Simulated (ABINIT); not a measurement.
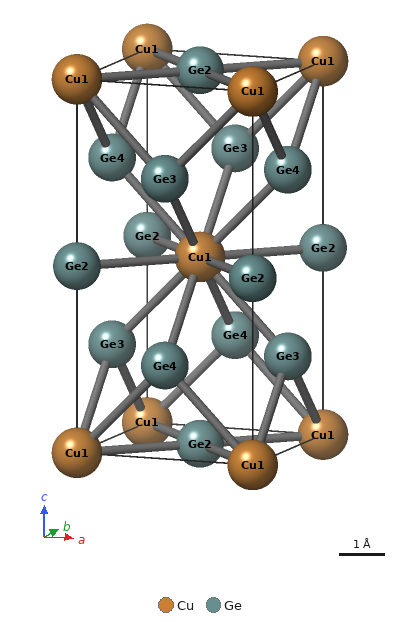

The structure as given in the input (ball-and-stick view of the cell 2 times as large as that of the calculation, set on its symmetry axes, seen slightly off an axis; atoms are numbered from 1 in the order of the input). An atom can appear more than once, as a periodic image.

Run report: CuGe$_{3}$, positron calculation (part 1 of 2)

System: CuGe$_{3}$ (4 atoms in the cell).
Method: Kohn-Sham DFT of a periodic cell, PBEsol, JTH PAW PBE v2.0, no spin polarisation (ABINIT 10.8.3).

The structure was made by swapping elements on the sites of another compound; it need not be a known phase.

**Input**
```
ndtset 2

pp_dirpath "./"
pseudos "Cu.GGA_PBE-JTH.xml, Ge.GGA_PBE-JTH.xml"

acell 9.7776990087 9.7776990087 9.7776990087
rprim
    -0.4078147323     0.4078147323     0.8169297939
     0.4078147323    -0.4078147323     0.8169297939
     0.4078147323     0.4078147323    -0.8169297939
ntypat 2
znucl 29 32
natom 4
typat 1 2 2 2
xred
            0.0            0.0            0.0
            1/2            1/2            0.0
            3/4            1/4            1/2
            1/4            3/4            1/2

ecut 22.0
pawecutdg 44.0

ixc -116133

nstep 80

iomode 3
prteig 0
prtebands 0
prtwf 0

kptopt1 1
ngkpt1 6 6 6
nshiftk1 1
shiftk1 0.0 0.0 0.0
nband1 37
occopt1 3
tsmear1 0.05 eV
tolvrs1 1.0e-10
prtden1 1

positron2 1
ixcpositron2 3
getden2 1
kptopt2 0
nkpt2 1
kpt2 0.0 0.0 0.0
nband2 1
occopt2 2
occ2 1.0
posocc2 1.0
toldfe2 1.0e-7
nline2 10
nnsclo2 2
optforces2 0
optstress2 0
prtden2 0
```

Launched with:
```bash
abinit run.abi > log 2>&1
```

**The program's output**
```
.Version 10.8.3 of ABINIT
 DATASET    1 : space group I4/m m m (#139); Bravais tI (body-center tetrag.)
================================================================================
 Values of the parameters that define the memory need for DATASET  1.
     intxc =       0    ionmov =       0      iscf =      17    lmnmax =      18
     lnmax =       6     mgfft =      45  mpssoang =       3    mqgrid =    3001
     natom =       4  nloc_mem =       2    nspden =       1   nspinor =       1
    nsppol =       1      nsym =      16    n1xccc =       1    ntypat =       2
    occopt =       3   xclevel =       2
       mpw =        2528          nfft =       91125          nkpt =          30
 PAW method is used; the additional fine FFT grid is defined by:
   mgfftf=        60    nfftf =    216000
================================================================================
================================================================================

 DATASET    2 : space group I4/m m m (#139); Bravais tI (body-center tetrag.)
================================================================================
 Values of the parameters that define the memory need for DATASET  2.
     intxc =       0    ionmov =       0      iscf =      17    lmnmax =      18
     lnmax =       6     mgfft =      45  mpssoang =       3    mqgrid =    3001
     natom =       4  nloc_mem =       2    nspden =       1   nspinor =       1
    nsppol =       1      nsym =      16    n1xccc =       1    ntypat =       2
    occopt =       2   xclevel =       2
       mpw =        1239          nfft =       91125          nkpt =           1
 PAW method is used; the additional fine FFT grid is defined by:
   mgfftf=        60    nfftf =    216000
================================================================================
================================================================================

--------------------------------------------------------------------------------
------------- Echo of variables that govern the present computation ------------
--------------------------------------------------------------------------------
 -outvars: echo values of preprocessed input variables --------
            acell      9.7776990087E+00  9.7776990087E+00  9.7776990087E+00 Bohr
              amu      6.35460000E+01  7.26100000E+01
             ecut      2.20000000E+01 Hartree
           getden1          0
           getden2          1
              ixc     -116133
      ixcpositron1          1
      ixcpositron2          3
           jdtset        1    2
           kptopt1          1
           kptopt2          0
         kptrlatt        6    0    0      0    6    0      0    0    6
          kptrlen1     4.78498764E+01
          kptrlen2     3.00000000E+01
            natom           4
            nband1         37
            nband2          1
           ndtset           2
            ngfft          45      45      45
          ngfftdg          60      60      60
             nkpt1         30
             nkpt2          1
            nline1          4
            nline2         10
           nnsclo1          0
           nnsclo2          2
            nstep          80
             nsym          16
           ntypat           2
           occopt1          3
           occopt2          2
        optforces1          2
        optforces2          0
        optstress1          1
        optstress2          0
        pawecutdg      4.40000000E+01 Hartree
         positron1          0
         positron2          1
           prtden1          1
           prtden2          0
        prtebands           0
           prteig           0
            prtwf           0
            rprim     -4.0781473230E-01  4.0781473230E-01  8.1692979390E-01
                       4.0781473230E-01 -4.0781473230E-01  8.1692979390E-01
                       4.0781473230E-01  4.0781473230E-01 -8.1692979390E-01
           shiftk1     0.00000000E+00  0.00000000E+00  0.00000000E+00
           shiftk2     5.00000000E-01  5.00000000E-01  5.00000000E-01
          spgroup         139
           toldfe1     0.00000000E+00 Hartree
           toldfe2     1.00000000E-07 Hartree
           tolvrs1     1.00000000E-10
           tolvrs2     0.00000000E+00
           tsmear1     1.83746611E-03 Hartree
           tsmear2     1.00000000E-02 Hartree
            typat      1  2  2  2
           useylm           1
           xangst      0.0000000000E+00  0.0000000000E+00  0.0000000000E+00
                       2.8046793383E-17  2.8781779197E-17  4.2269054370E+00
                       0.0000000000E+00  2.1100886785E+00  2.1134527185E+00
                       2.1100886785E+00  0.0000000000E+00  2.1134527185E+00
            xcart      0.0000000000E+00  0.0000000000E+00  0.0000000000E+00
                       5.3000758204E-17  5.4389680099E-17  7.9876936360E+00
                       0.0000000000E+00  3.9874897037E+00  3.9938468180E+00
                       3.9874897037E+00  0.0000000000E+00  3.9938468180E+00
             xred      0.0000000000E+00  0.0000000000E+00  0.0000000000E+00
                       5.0000000000E-01  5.0000000000E-01  1.3465920451E-17
                       7.5000000000E-01  2.5000000000E-01  5.0000000000E-01
                       2.5000000000E-01  7.5000000000E-01  5.0000000000E-01
            znucl       29.00000   32.00000

================================================================================

 chkinp: Checking input parameters for consistency, jdtset=   1.

 chkinp: Checking input parameters for consistency, jdtset=   2.

================================================================================
== DATASET  1 ==================================================================

--- !DatasetInfo
iteration_state: {dtset: 1, }
dimensions: {natom: 4, nkpt: 30, mband: 37, nsppol: 1, nspinor: 1, nspden: 1, mpw: 2528, }
cutoff_energies: {ecut:  22.0, pawecutdg:  44.0, }
electrons: {nelect:   6.10000000E+01, charge:   0.00000000E+00, occopt:   3.00000000E+00, tsmear:   1.83746611E-03, }
meta: {optdriver: 0, ionmov: 0, optcell: 0, iscf: 17, paral_kgb: 0, }
...

 Real(R)+Recip(G) space primitive vectors, cartesian coordinates (Bohr,Bohr^-1):
 R(1)= -3.9874897  3.9874897  7.9876936  G(1)=  0.0000000  0.1253922  0.0625963
 R(2)=  3.9874897 -3.9874897  7.9876936  G(2)=  0.1253922  0.0000000  0.0625963
 R(3)=  3.9874897  3.9874897 -7.9876936  G(3)=  0.1253922  0.1253922  0.0000000
 Unit cell volume ucvol=  5.0801968E+02 bohr^3
 Angles (23,13,12)=  1.31864733E+02  1.31864733E+02  7.04427503E+01 degrees

 Coarse grid specifications (used for wave-functions):

 getcut: wavevector=  0.0000  0.0000  0.0000  ngfft=  45  45  45
         ecut(hartree)=     22.000   => boxcut(ratio)=   2.13228

 Fine grid specifications (used for densities):

 getcut: wavevector=  0.0000  0.0000  0.0000  ngfft=  60  60  60
         ecut(hartree)=     44.000   => boxcut(ratio)=   2.05506

--- Pseudopotential description ------------------------------------------------
- pspini: atom type   1  psp file is ./Cu.GGA_PBE-JTH.xml
 Pseudopotential format is: paw10
 basis_size (lnmax)=  6 (lmn_size= 18), orbitals=   0   0   1   1   2   2
 Spheres core radius: rc_sph= 2.00090475
 Shapefunction is SIN type: shapef(r)=[sin(pi*r/rshp)/(pi*r/rshp)]**2
 Radius for shape functions =  1.80603571
 Compensation charge density is not taken into account in XC energy/potential

- pspini: atom type   2  psp file is ./Ge.GGA_PBE-JTH.xml
 Pseudopotential format is: paw10
 basis_size (lnmax)=  6 (lmn_size= 18), orbitals=   0   0   1   1   2   2
 Spheres core radius: rc_sph= 2.30476891
 Shapefunction is SIN type: shapef(r)=[sin(pi*r/rshp)/(pi*r/rshp)]**2
 Radius for shape functions =  1.99988291
 Compensation charge density is not taken into account in XC energy/potential

   5.97805742E+03                                ecore*ucvol(ha*bohr**3)
--------------------------------------------------------------------------------

================================================================================

--- !BeginCycle
iteration_state: {dtset: 1, }
solver: {iscf: 17, nstep: 80, nline: 4, wfoptalg: 10, }
tolerances: {tolvrs: 1.00E-10, }
...

     iter   Etot(hartree)      deltaE(h)  residm     nres2
 ETOT  1  -466.19614724058    -4.662E+02 7.452E+01 8.770E+01
 ETOT  2  -488.34115833499    -2.215E+01 6.360E-01 2.929E+03
 ETOT  3  -485.19766224502     3.143E+00 1.074E+00 1.046E+02
 ETOT  4  -484.71392022151     4.837E-01 5.021E-01 1.731E+02
 ETOT  5  -484.58861656698     1.253E-01 4.281E-01 3.770E+01
 ETOT  6  -484.51119109736     7.743E-02 6.945E-02 8.094E+00
 ETOT  7  -484.49475579030     1.644E-02 5.190E-01 4.037E+00
 ETOT  8  -484.47803168817     1.672E-02 1.568E-01 7.946E-01
 ETOT  9  -484.47457683541     3.455E-03 3.598E-03 5.310E-02
 ETOT 10  -484.47438820920     1.886E-04 2.297E-03 1.045E-02
 ETOT 11  -484.47436836994     1.984E-05 9.515E-04 3.861E-03
 ETOT 12  -484.47436708583     1.284E-06 1.097E-03 3.061E-03
 ETOT 13  -484.47436367642     3.409E-06 2.790E-04 1.426E-03
 ETOT 14  -484.47436083447     2.842E-06 2.247E-04 3.970E-04
 ETOT 15  -484.47436023453     5.999E-07 1.867E-04 1.165E-04
 ETOT 16  -484.47436072759    -4.931E-07 1.027E-04 1.054E-04
 ETOT 17  -484.47436073506    -7.468E-09 1.016E-04 5.822E-05
 ETOT 18  -484.47436140040    -6.653E-07 6.608E-05 1.063E-04
 ETOT 19  -484.47436228006    -8.797E-07 4.058E-05 1.981E-04
 ETOT 20  -484.47436292997    -6.499E-07 3.185E-05 2.657E-04
 ETOT 21  -484.47436080425     2.126E-06 1.839E-05 8.634E-05
 ETOT 22  -484.47436198197    -1.178E-06 1.487E-05 2.547E-04
 ETOT 23  -484.47436064487     1.337E-06 9.544E-06 3.751E-05
 ETOT 24  -484.47436037269     2.722E-07 7.931E-06 1.518E-06
 ETOT 25  -484.47436038520    -1.251E-08 8.342E-06 5.526E-07
 ETOT 26  -484.47436038371     1.490E-09 8.036E-06 2.306E-07
 ETOT 27  -484.47436038607    -2.361E-09 9.375E-06 2.293E-07
 ETOT 28  -484.47436038521     8.559E-10 8.849E-06 2.812E-08
 ETOT 29  -484.47436038500     2.190E-10 1.045E-05 6.458E-10
 ETOT 30  -484.47436038513    -1.380E-10 9.399E-06 7.030E-10
 ETOT 31  -484.47436038515    -1.478E-11 1.133E-05 1.830E-10
 ETOT 32  -484.47436038515     1.819E-12 9.874E-06 2.141E-10
 ETOT 33  -484.47436038515    -1.023E-12 1.188E-05 1.855E-10
 ETOT 34  -484.47436038515    -2.103E-12 1.032E-05 6.482E-11

 At SCF step   34       nres2   =  6.48E-11 < tolvrs=  1.00E-10 =>converged.

 Cartesian components of stress tensor (hartree/bohr^3)
  sigma(1 1)=  2.99425572E-04  sigma(3 2)=  0.00000000E+00
  sigma(2 2)=  2.99425572E-04  sigma(3 1)=  0.00000000E+00
  sigma(3 3)=  3.16976797E-04  sigma(2 1)=  0.00000000E+00

--- !ResultsGS
iteration_state: {dtset: 1, }
comment   : Summary of ground state results
lattice_vectors:
- [ -3.9874897,   3.9874897,   7.9876936, ]
- [  3.9874897,  -3.9874897,   7.9876936, ]
- [  3.9874897,   3.9874897,  -7.9876936, ]
lattice_lengths: [   9.77770,    9.77770,    9.77770, ]
lattice_angles: [131.865, 131.865,  70.443, ] # degrees, (23, 13, 12)
lattice_volume:   5.0801968E+02
convergence: {deltae: -2.103E-12, res2:  6.482E-11, residm:  1.032E-05, diffor: null, }
etotal    :  -4.84474360E+02
entropy   :   0.00000000E+00
fermie    :   2.80490155E-01
cartesian_stress_tensor: # hartree/bohr^3
- [  2.99425572E-04,   0.00000000E+00,   0.00000000E+00, ]
- [  0.00000000E+00,   2.99425572E-04,   0.00000000E+00, ]
- [  0.00000000E+00,   0.00000000E+00,   3.16976797E-04, ]
pressure_GPa:  -8.9815E+00
xred      :
- [  0.0000E+00,   0.0000E+00,   0.0000E+00, Cu]
- [  5.0000E-01,   5.0000E-01,   1.3466E-17, Ge]
- [  7.5000E-01,   2.5000E-01,   5.0000E-01, Ge]
- [  2.5000E-01,   7.5000E-01,   5.0000E-01, Ge]
cartesian_forces: # hartree/bohr
- [  9.89169833E-32,   2.96750950E-31,  -0.00000000E+00, ]
- [  9.89169833E-32,   2.96750950E-31,  -0.00000000E+00, ]
- [ -6.92418883E-31,  -6.92418883E-31,  -9.87595345E-32, ]
- [  4.94584917E-31,   9.89169833E-32,   9.87595345E-32, ]
force_length_stats: {min:   3.12802967E-31, max:   9.84195746E-31, mean:   5.30939781E-31, }
...

 Integrated electronic density in atomic spheres:
 ------------------------------------------------
 Atom  Sphere_radius  Integrated_density
    1        2.00090         17.26556695
    2        2.30477         12.12342004
    3        2.30477         12.12638045
    4        2.30477         12.12638045

================================================================================

 ----iterations are completed or convergence reached----

 Mean square residual over all n,k,spin=   94.503E-10; max=  10.321E-06
 reduced coordinates (array xred) for    4 atoms
       0.000000000000      0.000000000000      0.000000000000
       0.500000000000      0.500000000000      0.000000000000
       0.750000000000      0.250000000000      0.500000000000
       0.250000000000      0.750000000000      0.500000000000
 rms dE/dt=  2.1362E-30; max dE/dt=  6.3109E-30; dE/dt below (all hartree)
    1       0.000000000000      0.000000000000      0.000000000000
    2       0.000000000000      0.000000000000      0.000000000000
    3       0.000000000000      0.000000000000      0.000000000000
    4       0.000000000000     -0.000000000000      0.000000000000

 cartesian coordinates (angstrom) at end:
    1      0.00000000000000     0.00000000000000     0.00000000000000
    2      0.00000000000000     0.00000000000000     4.22690543697511
    3      0.00000000000000     2.11008867849962     2.11345271848756
    4      2.11008867849962     0.00000000000000     2.11345271848756
```

Run time: the ABINIT run behind this (4 atoms in its input) needed 8.7 min of wall time on one thread of AMD EPYC 7R43 (Zen 3). The host was shared with other jobs.
